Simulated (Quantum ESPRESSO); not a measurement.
# The crystal structure of TaSe₂

TaSe₂ (space group P3̄m1, No. 164), with a = 3.420 Å and c = 6.251 Å. This is the relaxed structure, by PBEsol in Quantum ESPRESSO.

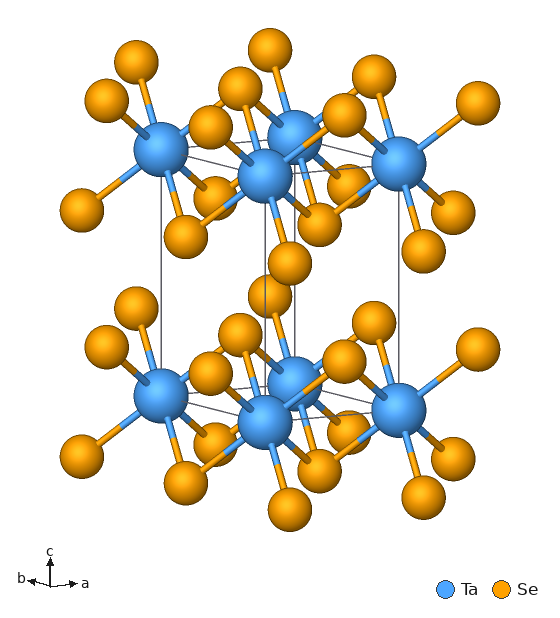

Thin lines mark the conventional cell. Atoms beyond the cell are drawn where they complete the neighbours of those inside.

**How many Se atoms surround each Ta, and how are they arranged?** Six Se, at the corners of a distorted octahedron, 2.58 Å away.

**And seen from Se: to which atoms is it bound?** To three Ta.

**Which formula do these two numbers give?** Each Ta has 6 bonds to Se and each Se has 3 to Ta, so there are 6/3 = 2 Se for each Ta: TaSe₂.

Cost of the run (Quantum ESPRESSO's pw.x, cell relaxation, PBEsol, TaSe2, 3 atoms, k-mesh 9×9×6, cutoff 612.3 eV): 3.3 min of wall time on 4 MPI ranks of Arm Neoverse V1, shared host.

[This study's Quantum ESPRESSO runs used version 7.5.]
